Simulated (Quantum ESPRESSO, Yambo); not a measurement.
# Excitons of CuCl (Nantokite): kernels and approximations, part 2 of 4

Aim: follow the lowest exciton of CuCl (Nantokite) as the mesh is refined.

Quantum ESPRESSO 7.5 and Yambo 5.3.0; PBE and many-body steps on it, plane waves. Known limits of the many-body steps: not at the basis limit; d shell near the gap, gap tends to lie low; coarse k mesh; bindings not settled in the k mesh.

So far. Step 4 (Screening and self-energy, 4×4×4 mesh, 102 bands …): The gap on the mesh goes from 0.53 eV to 1.17 eV, a correction of +0.64 eV. Step 5 (Empty states on the mesh, 4×4×4 mesh, 22 bands): On this mesh the gap is 0.533 eV.

The database entry behind the starting cell differs from later determinations by our own check (0.1 to 0.3 % short, probably kX units), so it need not match the best structure at ambient conditions.

In doubt: a PseudoDojo file used here is known to give poor structures and forces, which bears on pressures, cells, forces and phonons.

## 7. Excitons

Optical absorption needs the electron-hole interaction, solved here in a basis of vertical transitions on the mesh.

This step: Bethe-Salpeter equation on PBE with a scissors shift, plane waves, norm-conserving pseudopotentials.

Contents of bse3.in:

```
optics
bss
bse
em1s
dipoles
rim_cut
RandQpts= 1000000
RandGvec= 1 RL
Chimod= "HARTREE"
BSKmod= "SEX"
BSEmod= "resonant"
BSSmod= "d"
BSENGexx= 20 Ry
BSENGBlk= 4 Ry
% BSEQptR
 1 | 1 |
%
% BSEBands
 11 | 14 |
%
% BEnRange
 0 | 3 | eV
%
% BDmRange
 0.1 | 0.1 | eV
%
BEnSteps= 61
% BLongDir
 1 | 0 | 0 |
%
% BndsRnXs
 5 | 22 |
%
NGsBlkXs= 4 Ry
% LongDrXs
 1 | 1 | 1 |
%
% KfnQP_E
 0.641 | 1.0 | 1.0 |
%
WRbsWF
FFTGvecs= 38 Ry
```

Run with:

```sh
OMP_NUM_THREADS=1 mpirun -n 4 yambo -F bse3.in -J bse3 -C bse3 > bse3.log
```

Output:

```text
 Yambo, version 5.3.0

 [02] CORE Variables Setup
 =========================

  [... cell, symmetries and grids as in the set-up ...]

  [02.05] Energies & Occupations
  ==============================

  [X] === General ===
  [X] Electronic Temperature                        :  0.000000  0.000000 [eV K]
  [X] Bosonic    Temperature                        :  0.000000  0.000000 [eV K]
  [X] Finite Temperature mode                       : no
  [X] El. density                                   :  0.65838E+24 [cm-3]
  [X] Fermi Level                                   :  7.622152 [eV]

  [X] === Gaps and Widths ===
  [X] Conduction Band Min                           :  0.533283 [eV]
  [X] Valence Band Max                              :  0.000000 [eV]
  [X] Filled Bands                                  :  13
  [X] Empty Bands                                   :  14  22
  [X] Direct Gap                                    :  0.533283 [eV]
  [X] Direct Gap localized at k                     :  1
  [X] Indirect Gap                                  :  0.533283 [eV]
  [X] Indirect Gap between kpts                     :  1  1
  [X] Last valence band width                       :  1.105529 [eV]
  [X] 1st conduction band width                     :  4.500599 [eV]

 [03] Transferred momenta grid and indexing
 ==========================================

 [BZ sampling] Q-grid is User defined and/or read from the database

 IBZ Q-points                                      :   8
 BZ  Q-points                                      :   64

 K/Q-points units:
 rlu = crystal or reduced units; cc = cartesian coordinates; iku = interal k-units

 Q [1]          [rlu]:  0.000000  0.000000  0.000000
 Q [2]          [rlu]: -0.90400E-17 -0.90400E-17  0.25000
 Q [3]          [rlu]:  0.18080E-16  0.18080E-16 -0.50000
 Q [4]          [rlu]: -0.47661E-17  0.25000      0.25000
 Q [5]          [rlu]: -0.90400E-17  0.25000      0.50000
 Q [6]          [rlu]:  0.18080E-16  0.25000     -0.25000
 Q [7]          [rlu]:  0.95323E-17 -0.50000     -0.50000
 Q [8]          [rlu]:  0.250000 -0.500000 -0.250000

  [03.01] X + BSE indexes
  =======================

   [03.01.01] Sigma indexes
   ========================

 [04] Coloumb potential Random Integration (RIM)
 ===============================================

  [04.01] RIM initialization
  ==========================

  * Diagonal components only detected *

  8 x (sBL volume)        :  0.116348 [a.u.]
  sBZ random points       :  1000000
  Points outside the sBZ  :   7996195
  RL volume               :  0.930780 [a.u.]
  Integrated volume       :  0.931223 [a.u.]

  [04.02] RIM integrals
  =====================

  Gamma point sphere radius             :  0.088553 [a.u.]
  Points outside the sphere             :   799659
  [Int_sBZ(q=0) 1/q^2]*(Vol_sBZ)^(-1/3) =:  7.764404
                                 should be <:  7.795600

  Summary of Coulomb integrals for non-metallic bands |Q|[au] RIM/Bare

  Q [1] 0.100000E-4 0.995998 * Q [2] 0.266336 1.064860
  Q [4] 0.307538 1.063731 * Q [6] 0.434925 1.026772
  Q [5] 0.509994 1.019350 * Q [3] 0.532672 1.017217
  Q [7] 0.615076 1.013507 * Q [8] 0.687676 1.010541

 [05] External/Internal QP corrections
 =====================================

 [QP_apply] Action to be applied: USER defined scissor

  [05.01]  QP corrections report
  ==============================

  [K+QP] === General ===
  [K+QP] Electronic Temperature                     :  0.000000  0.000000 [eV K]
  [K+QP] Bosonic    Temperature                     :  0.000000  0.000000 [eV K]
  [K+QP] Finite Temperature mode                    : no
  [K+QP] El. density                                :  0.65838E+24 [cm-3]
  [K+QP] Fermi Level                                :  0.000000 [eV]

  [K+QP] === Gaps and Widths ===
  [K+QP] Conduction Band Min                        :  1.174283 [eV]
  [K+QP] Valence Band Max                           :  0.000000 [eV]
  [K+QP] Filled Bands                               :  13
[...]

 [11] Game Over & Game summary
```

It took 4 MPI ranks of Arm Neoverse V1, shared host.

Numbers from this step:

```yaml
transitions_in_the_window: 192
direct_gap_of_the_transition_levels: 1.174 eV
lowest_state: 0.9353 eV
first_strong_exciton_over_a_fiftieth_of_the_strongest_listed: 0.9353 eV
binding_of_the_lowest_state_below_the_direct_gap: 0.2390 eV
coulomb_term_of_one_mesh_cell: 0.2619 eV
```

The binding is 0.91 times the screened Coulomb term of one mesh cell (0.26 eV), so it is not shown settled.

The lowest state lies at 0.935 eV, 0.239 eV under the direct gap.

Lines within 3 meV are set at the lowest of them, and the highest group, which the list may cut short, is left out; lines within 3 meV are set at the lowest of them, and the highest group, which the list may cut short, is left out. Exciton lines, with heights relative to the strongest:

```csv
position (eV),lines merged,"strength, relative"
0.935,3,100
2.635,3,16
2.861,2,0.0
2.872,3,0.0
2.912,5,0.0
2.926,3,4.0
3.388,3,10
```

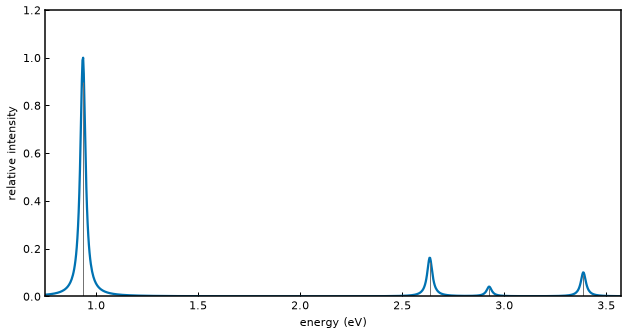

The exciton spectrum, broadened with Lorentzians of width 0.031 eV; bars mark the lines.

The ε₂ has structure finer than the step of the table below, so its rows give means over 0.2 eV, whole bins alone (the curve runs from 0 to 3 eV). Peaks (eV: height): BSE 0.95: 22.3, 2.65: 3.87; no electron-hole interaction 1.15: 19.3.

Field along x; broadening 0.1 eV; transition window only. Limits: finite bands, cutoff and mesh; d shell near the gap, gap tends to lie low; coarse k mesh; exciton not shown settled in the k mesh. The ε₂ by photon energy; means over each step:

```csv
photon energy (eV),BSE,no electron-hole interaction
0.2,0.436,0.231
0.4,0.810,0.358
0.6,2.03,0.640
0.8,9.46,1.48
1.0,15.4,6.08
1.2,3.26,15.5
1.4,1.11,3.92
1.6,0.579,1.17
1.8,0.393,0.581
2.0,0.338,0.378
2.2,0.399,0.304
2.4,0.846,0.307
2.6,2.98,0.415
2.8,1.79,0.901
```

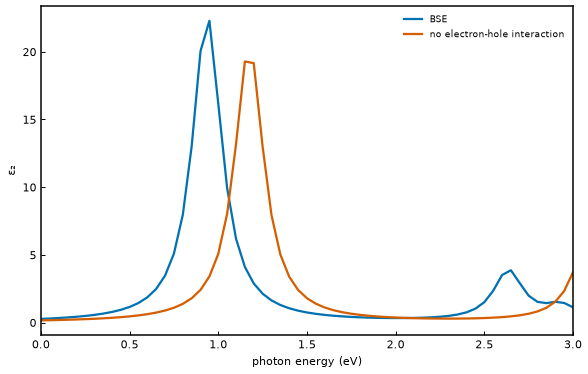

ε₂, plotted against photon energy.

## 8. Triplet (no exchange term)

bse4.in, as its differences from bse3.in of step 7:

```diff
@@ -12,3 +12,3 @@
 BSSmod= "d"
-BSENGexx= 20 Ry
+BSENGexx= 1 RL
 BSENGBlk= 4 Ry
```

Run with:

```sh
OMP_NUM_THREADS=1 mpirun -n 4 yambo -F bse4.in -J bse4,bse3_W -C bse4 > bse4.log
```

Output:

```text
 Yambo, version 5.3.0

 [02] CORE Variables Setup
 =========================

  [... cell, symmetries and grids as in the set-up ...]

  [02.05] Energies & Occupations
  ==============================

  [X] === General ===
  [X] Electronic Temperature                        :  0.000000  0.000000 [eV K]
  [X] Bosonic    Temperature                        :  0.000000  0.000000 [eV K]
  [X] Finite Temperature mode                       : no
  [X] El. density                                   :  0.65838E+24 [cm-3]
  [X] Fermi Level                                   :  7.622152 [eV]

  [X] === Gaps and Widths ===
  [X] Conduction Band Min                           :  0.533283 [eV]
  [X] Valence Band Max                              :  0.000000 [eV]
  [X] Filled Bands                                  :  13
  [X] Empty Bands                                   :  14  22
  [X] Direct Gap                                    :  0.533283 [eV]
  [X] Direct Gap localized at k                     :  1
  [X] Indirect Gap                                  :  0.533283 [eV]
  [X] Indirect Gap between kpts                     :  1  1
  [X] Last valence band width                       :  1.105529 [eV]
  [X] 1st conduction band width                     :  4.500599 [eV]

 [03] Transferred momenta grid and indexing
 ==========================================

 IBZ Q-points                                      :   8
 BZ  Q-points                                      :   64

 K/Q-points units:
 rlu = crystal or reduced units; cc = cartesian coordinates; iku = interal k-units

 Q [1]          [rlu]:  0.000000  0.000000  0.000000
 Q [2]          [rlu]: -0.90400E-17 -0.90400E-17  0.25000
 Q [3]          [rlu]:  0.18080E-16  0.18080E-16 -0.50000
[...]

 [11] Game Over & Game summary
[key lines of the parts left out:]
```

Hardware: 4 MPI ranks.

The lowest triplet lies at 0.918 eV; without spin-orbit coupling triplets are dark, so no spectrum is read.

## 9. Empty states on the mesh, 6×6×6 mesh, 22 bands

This step: Quantum ESPRESSO 7.5; DFT, PBE, plane waves, norm-conserving pseudopotentials.

Contents of pw.in:

```
&control
  calculation = 'nscf'
  prefix = 'x'
  outdir = 'o'
  pseudo_dir = 'pseudo'
/
&system
  ibrav = 0
  nat = 2
  ntyp = 2
  ecutwfc = 84.0
  nbnd = 22
  force_symmorphic = .true.
/
&electrons
  conv_thr = 1e-9
  electron_maxstep = 80
  diago_full_acc = .true.
  diago_thr_init = 5e-6
/
ATOMIC_SPECIES
  Cu 63.546 Cu.upf
  Cl 35.45 Cl.upf
CELL_PARAMETERS angstrom
  -0.0000000000 2.7028500000 2.7028500000
  2.7028500000 -0.0000000000 2.7028500000
  2.7028500000 2.7028500000 -0.0000000000
ATOMIC_POSITIONS crystal
  Cu 0.0000000000 0.0000000000 0.0000000000
  Cl 0.2500000000 0.2500000000 0.2500000000
K_POINTS automatic
  6 6 6 0 0 0
```

Run with:

```sh
OMP_NUM_THREADS=1 mpirun -n 4 pw.x -nk 4 -in pw.in > pw.out
```

Output:

```text
[banner, memory and clock lines left out]
Program PWSCF v.7.5 starts

     Atomic positions and unit cell read from directory:
     o/x.save/

     Message from routine setup:
     using ibrav=0 with symmetry is DISCOURAGED, use correct ibrav instead

     G-vector sticks info

     bravais-lattice index     =            0
     lattice parameter (alat)  =       7.2233  a.u.
     unit-cell volume          =     266.4971 (a.u.)^3
     number of atoms/cell      =            2
     number of atomic types    =            2
     number of electrons       =        26.00
[...]
-103.4665 -60.9047 -60.9046 -60.9046  -9.3348   2.1625   2.6692   2.6692
     6.1145   6.1145   7.0929   7.4967   7.4967   9.1595  13.7750  14.5814
    14.5814  18.3956  18.3956  20.5503  22.3411  23.9563

          k = 0.2357 0.2357-0.2357 (  3464 PWs)   bands (ev):

  -103.4665 -60.9049 -60.9046 -60.9046  -9.1095   1.3303   2.6775   2.6775
     6.1435   6.1435   6.5097   7.2227   7.2227  10.2641  13.8221  14.7938
    14.7938  18.8541  18.8541  19.5630  23.9162  25.4199

          k =-0.3536-0.3536 0.3536 (  3444 PWs)   bands (ev):

     [... further k-points ...]

     highest occupied, lowest unoccupied level (ev):     7.6222    8.1554

     XML data file, pseudopotentials, collected wavefunctions
```

Run time: 2.8 s. Hardware: 4 MPI ranks; peak memory 0.22 GiB; 11 s of CPU time.

Numbers from this step:

```yaml
gap: 0.5333 eV
k_of_the_valence_top: 0, 0, 0
k_of_the_conduction_bottom: 0, 0, 0
least_direct_gap: 0.5333 eV
k_points_computed: 16
lowest_point_of_the_top_converged_band_above_the_valence_top: 14.58 eV
```

On this mesh the gap is 0.533 eV.

## 10. Conversion and set-up

This step: Yambo 5.3.0; conversion and set-up on PBE, plane waves, norm-conserving pseudopotentials.

Run with:

```sh
(cd o/x.save; p2y > p2y.log; mv SAVE ../..); yambo > setup.log
```

Output:

```text
 Yambo, version 5.3.0

 [02] CORE Variables Setup
 =========================

  [02.01] Unit cells
  ==================

  Cell kind             :  FCC
  Atoms in the cell     :  Cu  Cl
  number of Cu atoms    :  1
  number of Cl atoms    :  1

  List of atomic masses
  Mass of Cu    :  63.54600
  Mass of Cl    :  35.45000

  List of atomic coordinates    : [cc]
  Cu1       :  0.000000  0.000000  0.000000  order 1
  Cl1       :  2.553823  2.553823  2.553823  order 2

  Alat factors          :  5.107646  5.107646  5.107646 [a.u.]
  Direct lattice volume :  266.4971 [a.u.]
[...]
Q [ 1]         [rlu]:  0.000000  0.000000  0.000000
 Q [ 2]         [rlu]: -0.24530E-16 -0.24530E-16  0.16667
 Q [ 3]         [rlu]: -0.49061E-16 -0.49061E-16  0.33333
[...]
Q [ 8]         [rlu]:  0.76942E-17  0.16667     -0.33333
 Q [ 9]         [rlu]:  0.49061E-16  0.16667     -0.16667
 Q [10]         [rlu]: -0.63549E-17  0.33333      0.33333
     [... 4 further rows ...]
 Q [15]         [rlu]:  0.166667  0.333333 -0.333333
 Q [16]         [rlu]:  0.166667 -0.500000 -0.333333

  [03.01] X indexes
  =================

   [03.01.01] Sigma indexes
   ========================

 [06] Game Over & Game summary
```

(Continued in part 3 of 4.)

[Paths, hosts, dates, memory and timing lines, banners, echoed tables and standing remarks are left out of the program output.]

[Logs are printed without paths, hosts, clocks, repeated set-up lines and the standing remarks that a program may print on its own settings, such as how far it seeks lower states.]

[Runs of the session that timed out or met a known fault of the program may be left out.]

[Hosts, paths, dates, database ids (printed as entryN), source tags and the programs' standing remarks are cut or masked in the printed files.]
